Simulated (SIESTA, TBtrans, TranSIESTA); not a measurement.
# Transport through 2 layers of MgO(001) between Fe(100) leads, part 4 of 4

The experiment to be met: epitaxial Fe/MgO/Fe(001) junctions reach 405 % at room temperature with 1.50 nm of MgO and 914 % at 3 K with 2.18 nm (Exceeding 400% tunnel magnetoresistance at room temperature in epitaxial Fe/MgO/Fe(001) junctions (2021), arXiv 2011.08739). How much does the conductance of 2 layers of MgO(001) between Fe(100) leads change when one lead's moments are turned? The current runs along the third cell vector; the first and last atoms are layers of the leads.

SIESTA 5.4.2, TranSIESTA 5.4.2 and TBtrans 5.4.2; PBE, numerical atomic orbitals (SZP), PseudoDojo norm-conserving files converted to PSML; Green functions with half-infinite leads (the session's first sound run).

So far, conductance (G₀): step 4 (T(E) at 0 V, case parallel) 0.0675.

### Step 6. The junction at zero bias, case antiparallel

This step: PBE, numerical atomic orbitals (SZP), PseudoDojo norm-conserving files converted to PSML; open system by non-equilibrium Green functions (TranSIESTA 5.4.2).

System of this step: 2 layers of MgO(001) between Fe(100) leads, antiparallel. The cell holds 20 atoms: 16 Fe, 2 O and 2 Mg. Cell: a = 2.830 Å, b = 2.830 Å, c = 27.645 Å, α = 90.0°, β = 90.0°, γ = 90.0°. Regions: left electrode layer, 6 atoms (6 Fe); scattering region, 8 atoms (4 Fe, 2 O and 2 Mg); right electrode layer, 6 atoms (6 Fe). The structure's axis is c.

Changed here: antiparallel.

DEV.fdf reads:

```
SystemLabel DEV
NumberOfAtoms 20
NumberOfSpecies 3
%block ChemicalSpeciesLabel
  1 26 Fe
  2 8 O
  3 12 Mg
%endblock ChemicalSpeciesLabel
LatticeConstant 1.0 Ang
%block LatticeVectors
  2.830000 0.000000 0.000000
  0.000000 2.830000 0.000000
  0.000000 0.000000 27.645000
%endblock LatticeVectors
AtomicCoordinatesFormat Ang
%block AtomicCoordinatesAndAtomicSpecies
  0.000000 0.000000 0.707500 1
  1.415000 1.415000 2.122500 1
  0.000000 0.000000 3.537500 1
  1.415000 1.415000 4.952500 1
  0.000000 0.000000 6.367500 1
  1.415000 1.415000 7.782500 1
  0.000000 0.000000 9.197500 1
  1.415000 1.415000 10.612500 1
  1.415000 1.415000 12.772500 2
  0.000000 0.000000 12.772500 3
  0.000000 0.000000 14.872500 2
  1.415000 1.415000 14.872500 3
  0.000000 0.000000 17.032500 1
  1.415000 1.415000 18.447500 1
  0.000000 0.000000 19.862500 1
  1.415000 1.415000 21.277500 1
  0.000000 0.000000 22.692500 1
  1.415000 1.415000 24.107500 1
  0.000000 0.000000 25.522500 1
  1.415000 1.415000 26.937500 1
%endblock AtomicCoordinatesAndAtomicSpecies
%block DM.InitSpin
  1 2.50
  2 2.50
  3 2.50
  4 2.50
  5 2.50
  6 2.50
  7 2.50
  8 2.50
  13 -2.50
  14 -2.50
  15 -2.50
  16 -2.50
  17 -2.50
  18 -2.50
  19 -2.50
  20 -2.50
%endblock DM.InitSpin
XC.Functional GGA
XC.Authors PBE
PAO.BasisSize SZP
PAO.EnergyShift 0.01 Ry
PAO.SplitNorm 0.15
Mesh.Cutoff 300 Ry
ElectronicTemperature 300 K
Spin polarized
MaxSCFIterations 200
SCF.MustConverge true
SCF.DM.Tolerance 0.002
SCF.H.Tolerance 0.03 eV
TS.SCF.DM.Tolerance 0.0001
TS.SCF.H.Tolerance 2.205e-04 Ry
SCF.Mixer.Method Pulay
SCF.Mixer.Weight 0.05
SCF.Mixer.History 10
WriteMullikenPop 1
%block kgrid.MonkhorstPack
  10 0 0 0.0
  0 10 0 0.0
  0 0 2 0.0
%endblock kgrid.MonkhorstPack
%block TS.Elecs
  Left
  Right
%endblock TS.Elecs
%block TS.Elec.Left
  HS ELEC.TSHS
  DM-init bulk
  chemical-potential Left
  semi-inf-direction -A3
  electrode-position 1
  bulk true
  Eta 0.0001 eV
  Out-of-core true
  tbt.Out-of-core false
%endblock TS.Elec.Left
%block TS.Elec.Right
  HS ELECR.TSHS
  DM-init bulk
  chemical-potential Right
  semi-inf-direction +A3
  electrode-position end -1
  bulk true
  Eta 0.0001 eV
  Out-of-core true
  tbt.Out-of-core false
%endblock TS.Elec.Right
%block TS.ChemPots
  Left
  Right
%endblock TS.ChemPots
%block TS.ChemPot.Left
  mu V/2
  contour.eq
    begin
      C-Left
      T-Left
    end
%endblock TS.ChemPot.Left
%block TS.Contour.C-Left
  part circle
  from -110.0 eV + V/2 to -10 kT + V/2
  points 40
  method g-legendre
%endblock TS.Contour.C-Left
%block TS.Contour.T-Left
  part tail
  from prev to inf
  points 10
  method g-fermi
%endblock TS.Contour.T-Left
%block TS.ChemPot.Right
  mu -V/2
  contour.eq
    begin
      C-Right
      T-Right
    end
%endblock TS.ChemPot.Right
%block TS.Contour.C-Right
  part circle
  from -110.0 eV - V/2 to -10 kT - V/2
  points 40
  method g-legendre
%endblock TS.Contour.C-Right
%block TS.Contour.T-Right
  part tail
  from prev to inf
  points 10
  method g-fermi
%endblock TS.Contour.T-Right
TS.Elecs.Neglect.Principal true
TS.Contours.Eq.Pole 2.5 eV
%block TS.Contours.nEq
  neq
%endblock TS.Contours.nEq
%block TS.Contour.nEq.neq
  part line
  from -|V|/2 - 5 kT to |V|/2 + 5 kT
  delta 0.02 eV
  method mid-rule
%endblock TS.Contour.nEq.neq
Diag.ParallelOverK true
SaveElectrostaticPotential true
DM.UseSaveDM true
SolutionMethod transiesta
TS.Voltage 0 eV
TS.SCF.dQ.Converge false
TS.Contours.nEq.Eta 0.005 eV
```

Command:

```sh
OMP_NUM_THREADS=1 mpirun -n 4 siesta DEV.fdf > antiparallel.scf0.out
```

The log of the run:

```text
[...]
initatomlists: Number of atoms, orbitals, and projectors:     20   242   330
siesta: k-grid: Number of k-points = 116
ts: Voltage                                         =    0.0000 Volts
Attempting to read DM, EDM from TSDE file... Failed...
Attempting to read DM from file... Failed...
InitMesh: MESH = 30 x 30 x 300 = 270000
[...]
iscf     Eharris(eV)        E_KS(eV)     FreeEng(eV)     dDmax    Ef(eV) dHmax(eV)
[...]
ts-scf:   49   -75294.976002   -75294.964133   -75294.964133  0.000180 -3.902068  0.011882
[...]
ts-scf:   51   -75294.962942   -75294.963615   -75294.963615  0.000036 -3.902068  0.003562
ts-q:    95.607    95.568     0.424    95.568     0.424  0.218E-01  0.564E-04
ts-scf:   52   -75294.961740   -75294.962682   -75294.962682  0.000040 -3.902068  0.002337
[...]
SCF Convergence by DM+H criterion
max |DM_out - DM_in|         :     0.0000396546
max |H_out - H_in|      (eV) :     0.0023368257
     Q(TS) - Q(dev)          :     0.0217766318
SCF cycle converged after 52 iterations
Total charge                  [Q]  :    144.01092    144.01086    288.02178
Excess charge                [dQ]  :  2.17766E-02
siesta:         Total =  -58680.353066
siesta:         Fermi =      -3.902068
Job completed
```

Run time: 10 min. Hardware: 4 MPI ranks of Arm Neoverse V1, shared host; peak memory 0.93 GiB.

Numbers from this step:

```yaml
orbitals: 242
excess_charge_of_the_open_region: 0.0218 e
```

The potential energy less E_F, planar mean oscillates, so the rows of the table below give means over windows of 1.43 Å about each position, cut where the curve ends. Its first 14 maxima inside the range that stand out by 2 % of the span (Å: eV): 1.4: -7.00, 2.9: -6.93, 4.2: -6.81, 5.6: -6.75, 7.1: -6.57, 8.5: -6.63, 9.9: -6.84, 11.6: -2.09, 13.8: -3.39, 16.0: -2.09, 17.8: -6.84, 19.2: -6.63, 20.5: -6.57, 22.0: -6.75. Its first 14 minima: 0.7: -23.5, 2.1: -23.6, 3.5: -23.4, 5.0: -23.3, 6.4: -23.2, 7.7: -23.0, 9.2: -23.2, 10.6: -23.3, 12.8: -22.5, 14.8: -22.5, 17.0: -23.3, 18.4: -23.2, 19.9: -23.0, 21.3: -23.2.

Electrostatic, planar mean. Potential energy less E_F, planar mean against z; means over each step:

```
z (Å)  potential energy less E_F, planar mean (eV)
 0.71                                        -14.3
 2.15                                        -14.3
 3.58                                        -14.2
 5.01                                        -14.1
 6.44                                        -13.9
 7.87                                        -13.9
 9.30                                        -14.0
10.73                                        -13.3
12.16                                        -9.47
13.59                                        -7.95
15.02                                        -13.5
16.45                                        -9.62
17.88                                        -14.2
19.31                                        -14.1
20.74                                        -14.0
22.17                                        -14.2
23.60                                        -14.3
25.03                                        -14.4
26.46                                        -14.4
```

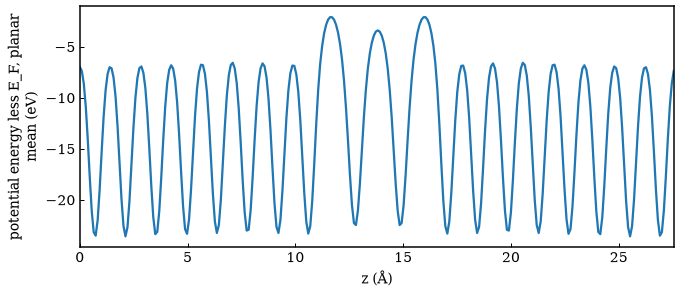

Potential energy less E_F, planar mean, plotted against z.

The open region is not held to a fixed charge; it ends 0.022 electron over neutrality, which is small. The largest force on an atom between the electrode layers and over 3 Å from them is 1.2 eV/Å, so this geometry lies well off its minimum at this level.

### Step 7. T(E) at 0 V, case antiparallel

This step: PBE, numerical atomic orbitals (SZP), PseudoDojo norm-conserving files converted to PSML; open system by non-equilibrium Green functions (TBtrans 5.4.2).

TBT.fdf reads:

```
TS.Voltage 0 eV
%block TBT.k
  18 0 0 0.0
  0 18 0 0.0
  0 0 1 0.0
%endblock TBT.k
%block TBT.Contour.line
  from -1.02 eV to 1.02 eV
  delta 0.04 eV
  method mid-rule
%endblock TBT.Contour.line
TBT.T.Bulk true
TBT.DOS.Gf true
TBT.T.Eig 0
TBT.Elecs.Eta 0.0001 eV
%include DEV.fdf
```

Command:

```sh
OMP_NUM_THREADS=1 mpirun -n 4 tbtrans TBT.fdf > antiparallel.tbt0.out
```

The log of the run:

```text
[set-up: chosen lines alone; mixer, timer, moment and ruler lines and repeats of a warning are left out throughout]
                           *  WELCOME TO TBtrans  *
reinit: Reading from file TBT.fdf
reinit: System Label: DEV
tbt: Number of transport k-points = 164
tbt: Electronic temperature (reference)             =  300.0000 K
tbt: No applied bias
tbt:           >> Electrodes <<
tbt: >> Left
tbt:   Chemical shift                               =    0.000000 eV
tbt:   Electronic temperature                       =  300.000000 K
[...]
Left principal cell is perfect!
 Right principal cell is perfect!
Region (8): [A]-device
  [ 7 -- 14 ]
  [ 1 -- 6 ]
  [ 15 -- 20 ]
  [ 10 -- 14 ]
Region (2): [TRI] device region
tbt: [memory] sum of electrode and sparse: 6.042 MB
tbt: Estimated file size of DEV.TBT_UP.nc: 7.827 MB
[...]
Currents (ensure entire Fermi function window):
Left -> Right, V [V] / I [A]:  0.00000     V /  0.00000     A
Left -> Right, V [V] / P [W]:  0.00000     V /  0.00000     W
[...]
tbt: Estimated file size of DEV.TBT_DN.nc: 7.827 MB
[...]
Currents (ensure entire Fermi function window):
Left -> Right, V [V] / I [A]:  0.00000     V /  0.00000     A
Left -> Right, V [V] / P [W]:  0.00000     V /  0.00000     W
```

Run time: 3.6 min. Hardware: 4 MPI ranks; peak memory 0.26 GiB.

Numbers from this step:

| Quantity | Value |
| --- | --- |
| transmission of spin up | 0.02489 |
| transmission of spin down | 0.02489 |
| conductance | 0.02017 G₀ |
| conductance per area | 1.95e13 S/m² |

Each spin. The transmission, up = down by energy, zero at the Fermi level:

```csv
energy (eV),"transmission, up = down"
-1.000,0.00804
-0.800,0.0147
-0.640,0.0166
-0.600,0.0145
-0.400,0.00886
-0.200,0.00811
0.000,0.0249
0.160,0.00426
0.200,0.00162
0.400,0.00254
0.600,0.00598
0.800,0.0110
1.000,0.0138
```

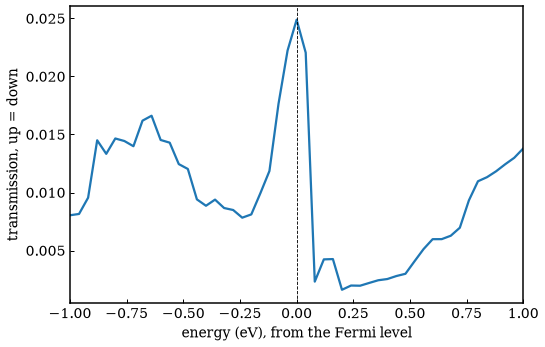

Transmission, up = down against energy.

The conductance is 0.0202 G0, 0.30 times that of the case parallel. That is a thermal mean; T at the Fermi level itself gives 0.0249 G0, and T(E) is not smooth near it. Per area that is a resistance of 0.0512 Ω µm².

### Step 8. Magnetoresistance

This step: magnetoresistance from the two alignments (SIESTA post-processed).

The two alignments give the magnetoresistance, (G parallel − G antiparallel) / G antiparallel.

Numbers from this step:

```yaml
conductance_parallel: 0.06753 G₀
conductance_antiparallel: 0.02017 G₀
magnetoresistance: 234.7 %
```

### Step 9. Results

| Item | Value |
| --- | --- |
| conductance, parallel | 0.0675 G₀ |
| conductance, antiparallel | 0.0202 G₀ |
| magnetoresistance | 235 % |

In words: Turning one lead's moments takes the conductance from 0.0675 to 0.0202 G0, a magnetoresistance of (0.06753 − 0.02017) / 0.02017 = 235 %. Against the measured 405 to 914 %, the computed 235 % is smaller; this barrier is thinner than the samples' or passes states at interface resonances, which this mesh samples only roughly. In the case parallel the junction passes 4.9 % of what the lead's channels allow. Its spin polarisation (up − down)/(up + down) at the Fermi level is -22 %, and it runs from -22 to 68 % within 0.08 eV. The geometry stands as built, unrelaxed; at zero bias the first case bears forces up to 1.2 eV/Å on atoms away from the electrode layers. In the case antiparallel T(E), summed over spins, doesn't run one way near the Fermi level; it lies from 0.0046 to 0.050 within 0.08 eV. The transverse mesh and the energy step were not refined, so the conductance is not shown to be converged. TranSIESTA warns that the electrodes have fewer than the 20 k-points along the current that it recommends. The barrier is strained to the lead's lattice, with one termination and registry; semilocal functionals give it too small a gap. Moments are collinear throughout. Of the session's 8 records, 1 is not shown: repeated electrode runs and relaxations, cycles of the same form as earlier ones, some side tests of settings, or summaries that rest on unsound runs.

[Logs are printed without paths, hosts, clocks, repeated set-up lines and the standing remarks that a program may print on its own settings, such as how far it seeks lower states.]

[Hosts, paths, dates, database ids (printed as entryN), source tags and the programs' standing remarks are cut or masked in the printed files.]

[The hand estimate by Mott's formula is printed only where it lies within 25 % of the full integral.]
